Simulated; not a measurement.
Fe₃AgH₆S₂O₁₄: field-gradient calculation (part 1 of 4)

- system: Fe₃AgH₆S₂O₁₄ (R-3m, 26 atoms in the cell)
- method: DFT, PBE+U, plane-wave PAW, default files, scalar-relativistic, Ueff = 5 eV on Fe d, spin-polarised

It belongs to a series of runs on one base structure; here: Hubbard U on the d shell, antiparallel start moments at the relaxed positions. Figures and captions count atoms from 1; the log counts them from 0 in places.

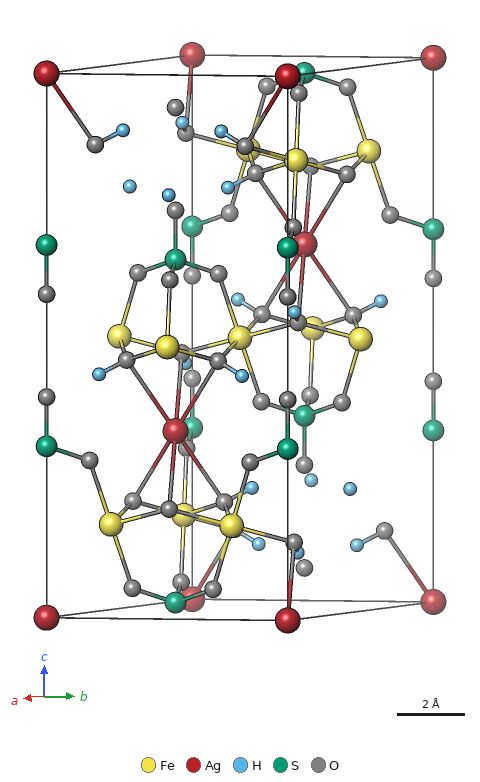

The structure as given in the input (ball-and-stick view of the cell 3 times as large as that of the calculation, set on its symmetry axes, seen at an oblique angle).

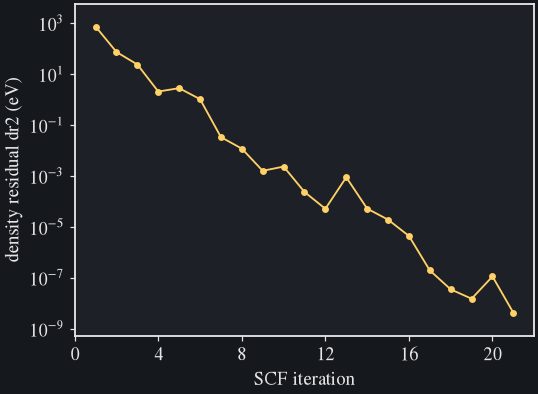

Convergence of the self-consistent field: density residual dr2 against the SCF iteration. The residual falls unevenly and jumps up by a factor of two or more 2 times on the way down.

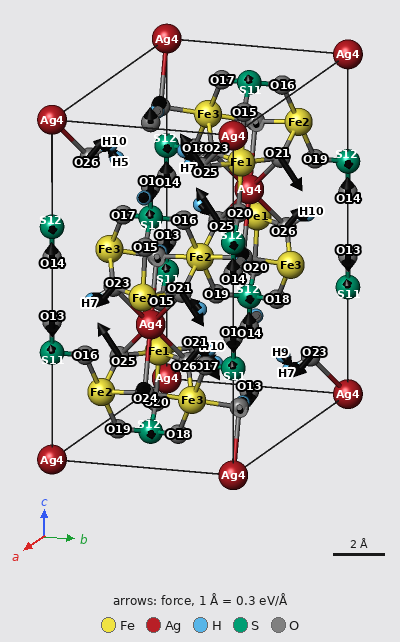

Forces on the atoms as black arrows (ball-and-stick view of the cell 3 times as large as that of the calculation, set on its symmetry axes, seen at an oblique angle; atoms are numbered from 1 in the order of the input). The largest act on O21, O25 (0.48 eV/Å); O22, O23, O24, O26 (0.33 eV/Å); O13, O14 (0.22 eV/Å); H5, H9 (0.18 eV/Å). The geometry is not a stationary point of this energy.

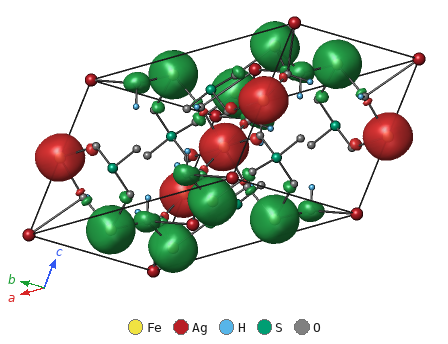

Isosurfaces of the magnetisation density (up minus down) at +0.1 (green) and −0.1 e/Å³ (red), seen at an oblique angle. Sticks mark near contacts. The outline is the cell set on symmetry axes of the magnetic structure. The spin density sits on Fe: +4.0 μB (×4) and −4.0 μB (×2) in one cell of 52 atoms: ferrimagnetic. The cell of the calculation (26 atoms) carries 5.0 μB net. The fields are those of the smooth PAW valence density.

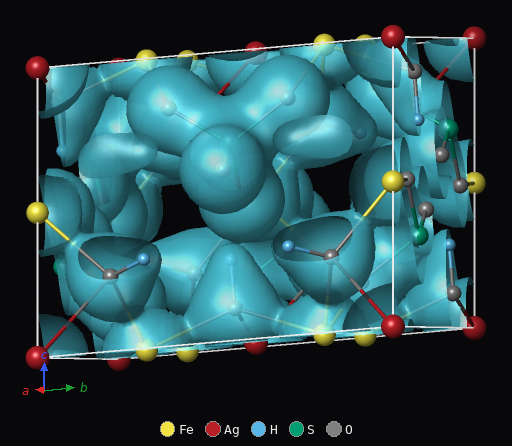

Isosurface of the valence charge density (pseudo) at 0.5 e/Å³ (cyan), seen at an oblique angle. Sticks mark near contacts. The outline is the cell set on symmetry axes of the magnetic structure. At this value the density is joined into sheets; it holds about 85 % of the electrons treated as valence (semicore included). It is pinched off along the Ag–O (2.73 Å) contacts. On the grid the lowest density along these lines, outside the cores, is 2 e/Å³ (O–H, 0.99 Å), 2 e/Å³ (S–O, 1.49 Å), 0.63 e/Å³ (Fe–O, 1.99 Å) and 0.15 e/Å³ (Ag–O, 2.73 Å).

The input and output of the run follow.

## The input
```yaml
crystal:
  lattice:
    - [3.665, 2.1159887366, 5.499]
    - [-3.665, 2.1159887366, 5.499]
    - [0.0, -4.2319774732, 5.499]
  atoms:
    - { symbol: Fe, position: [0.5, 0.0, 0.0], spin: 5.0 }
    - { symbol: Fe, position: [0.0, 0.5, 0.0], spin: 5.0 }
    - { symbol: Fe, position: [0.0, 0.0, 0.5], spin: -5.0 }
    - { symbol: Ag, position: [0.0, 0.0, 0.0] }
    - { symbol: H, position: [0.3076838245, 0.3076838245, 0.7148036735] }
    - { symbol: H, position: [0.7148036735, 0.3076838245, 0.3076838245] }
    - { symbol: H, position: [0.3076838245, 0.7148036735, 0.3076838245] }
    - { symbol: H, position: [0.2851963265, 0.6923161755, 0.6923161755] }
    - { symbol: H, position: [0.6923161755, 0.6923161755, 0.2851963265] }
    - { symbol: H, position: [0.6923161755, 0.2851963265, 0.6923161755] }
    - { symbol: S, position: [0.3151183423, 0.3151183423, 0.3151183423] }
    - { symbol: S, position: [0.6848816577, 0.6848816577, 0.6848816577] }
    - { symbol: O, position: [0.4054890506, 0.4054890506, 0.4054890506] }
    - { symbol: O, position: [0.5945109494, 0.5945109494, 0.5945109494] }
    - { symbol: O, position: [0.5086801644, 0.1742867555, 0.1742867555] }
    - { symbol: O, position: [0.1742867555, 0.5086801644, 0.1742867555] }
    - { symbol: O, position: [0.1742867555, 0.1742867555, 0.5086801644] }
    - { symbol: O, position: [0.8257132445, 0.8257132445, 0.4913198356] }
    - { symbol: O, position: [0.8257132445, 0.4913198356, 0.8257132445] }
    - { symbol: O, position: [0.4913198356, 0.8257132445, 0.8257132445] }
    - { symbol: O, position: [0.2604574759, 0.2604574759, 0.8817665584] }
    - { symbol: O, position: [0.8817665584, 0.2604574759, 0.2604574759] }
    - { symbol: O, position: [0.2604574759, 0.8817665584, 0.2604574759] }
    - { symbol: O, position: [0.1182334416, 0.7395425241, 0.7395425241] }
    - { symbol: O, position: [0.7395425241, 0.7395425241, 0.1182334416] }
    - { symbol: O, position: [0.7395425241, 0.1182334416, 0.7395425241] }
magnetization:
  spin_polarized: true
kpoints:
  mp_grid: { grid: [6, 6, 6] }
scf:
  occupations: { method: fermi_dirac, width: 0.05 }
hamiltonian:
  xc: pbe
  pseudopotentials: { kind: paw }
  hubbard: [{ species: Fe, l: d, u_eff: 5.0 }]
output:
  forces: true
  stress: true
  populations: true
  efg:
    quadrupole_moments_barn: { Fe: 0.16, H: 0.00285783, S: -0.0694, O: -0.02558 }
    contact_densities: true
  write_density: true
  write_potential: true
  elf: true
  volumetric_format: npy
```

Run as:
```bash
dft run input.yaml --threads 2 --pin off --max-ram 5120MiB --backend cpu --events-out ev --progress --plain --runs-dir out
```

## Output
```
Warning: where an SCF of this run starts from atoms to list the orders of its open shells, Fe (sites 0, 1, from 0) starts with 4.00 μB on its 3d shell, in the place of the 5.00 μB that the deck gives it: its open shells can hold no more by Hund's first rule. To start from spheres of the given moment, type scf.initial_density.shell_occupations: []
Warning: where an SCF of this run starts from atoms to list the orders of its open shells, Fe (site 2, from 0) starts with -4.00 μB on its 3d shell, in the place of the -5.00 μB that the deck gives it: its open shells can hold no more by Hund's first rule. To start from spheres of the given moment, type scf.initial_density.shell_occupations: []
Fe: projections on atomic orbitals take those of the free atom [Ne] 3s2 3p6 3d6 4s2, of charge +0.00 (hamiltonian.pseudopotentials.projection_atoms); the dataset's partial waves leave at most 1.1e-6 of an orbital's norm unspanned inside its sphere
Ag: projections on atomic orbitals take those of the free atom [Ar 3d10] 4s2 4p6 4d10 5s1, of charge +0.00 (hamiltonian.pseudopotentials.projection_atoms); the dataset's partial waves leave at most 1.2e-5 of an orbital's norm unspanned inside its sphere
H: projections on atomic orbitals take those of the free atom 1s1, of charge +0.00 (hamiltonian.pseudopotentials.projection_atoms); the dataset's partial waves leave at most 1.2e-11 of an orbital's norm unspanned inside its sphere
S: projections on atomic orbitals take those of the free atom [Ne] 3s2 3p4, of charge +0.00 (hamiltonian.pseudopotentials.projection_atoms); the dataset's partial waves leave at most 1.6e-7 of an orbital's norm unspanned inside its sphere
O: projections on atomic orbitals take those of the free atom [He] 2s2 2p4, of charge +0.00 (hamiltonian.pseudopotentials.projection_atoms); the dataset's partial waves leave at most 1.9e-8 of an orbital's norm unspanned inside its sphere
Ag: output.efg is read without spin–orbit coupling, which moves field gradients at and beside such atoms by some per cent and up to a factor of two; PAW files take it under magnetization.noncollinear and magnetization.spin_orbit
Engine: dft, aarch64-unknown-linux-gnu
Pseudopotentials: kind: paw
Pseudopotential: Fe, paw, valence charge 16, recommended cutoff 420 eV (normal), Fe.paw
Pseudopotential: Ag, paw, valence charge 19, recommended cutoff 420 eV (normal), Ag.paw
Pseudopotential: H, paw, valence charge 1, recommended cutoff 420 eV (normal), H.paw
Pseudopotential: S, paw, valence charge 6, recommended cutoff 420 eV (normal), S.paw
Pseudopotential: O, paw, valence charge 6, recommended cutoff 420 eV (normal), O.paw
Functional definition: PBE
  parameter kappa = 0.804
  parameter beta = 0.06672455060314922
  exchange = pbe_x(kappa = kappa, mu = beta*pi^2/3)
  correlation = pbe_c(beta = beta)
Crystal: 26 atoms, lattice volume = 255.872 Å³
Basis set: ecut = 420 eV, 5023 PW (Γ), exchange–correlation on 96×96×96 points (8 copies of the dense FFT grid, shifted against one another)
Bands: 118, of which v1, the nominal top of the filled ones, is band 85 counted from 1 (84 counted from 0)
Symmetry: 4 space group operations
Space group: C2/m (ITA 12), of the structure as read, at distance tolerance 6.3e-5 Å
Magnetic group: BNS 12.58 (UNI 65), of the structure as read, at distance tolerance 6.3e-5 Å
k-points: 68 of 216
Non-local potential: Fe, projectors of the file, l = 0: 3, l = 1: 2, l = 2: 3, l = 3: 1
Non-local potential: Ag, projectors of the file, l = 0: 3, l = 1: 2, l = 2: 2, l = 3: 1
Non-local potential: H, projectors of the file, l = 0: 2, l = 1: 1
Non-local potential: S, projectors of the file, l = 0: 2, l = 1: 2, l = 2: 2
Non-local potential: O, projectors of the file, l = 0: 2, l = 1: 2, l = 2: 1
PAW form: soft (Blöchl's): semilocal exchange-correlation on the pseudo side does not see the compensation charge
PAW one-centre angular grid: Fe, 590 points (default); XC on 64 Gauss nodes
PAW one-centre angular grid: Ag, 590 points (default); XC on 64 Gauss nodes
PAW one-centre angular grid: H, 110 points (default); XC on 64 Gauss nodes
PAW one-centre angular grid: S, 110 points (default); XC on 64 Gauss nodes
PAW one-centre angular grid: O, 110 points (default); XC on 64 Gauss nodes
Initial density: superposition of atomic densities (chi_scale 0.1, normalization cell, long waves kept (reshape's long-wave potential 0.58 eV rms))
Starting moments: Σ|m| = 15 μB on 3 of 26 sites
Initial wavefunctions: pseudopotential atomic-orbital guess
Functional: x = pbe(κ = 0.804, μ = 0.2195149727645171), c = pbe(β = 0.06672455060314922)
```

Run time: the run behind this (26 atoms in its input) took 8.1 min of wall time on 2 threads of Arm Neoverse V2, with a peak memory of 3.3 GiB. The host was shared, and the program was a development build.
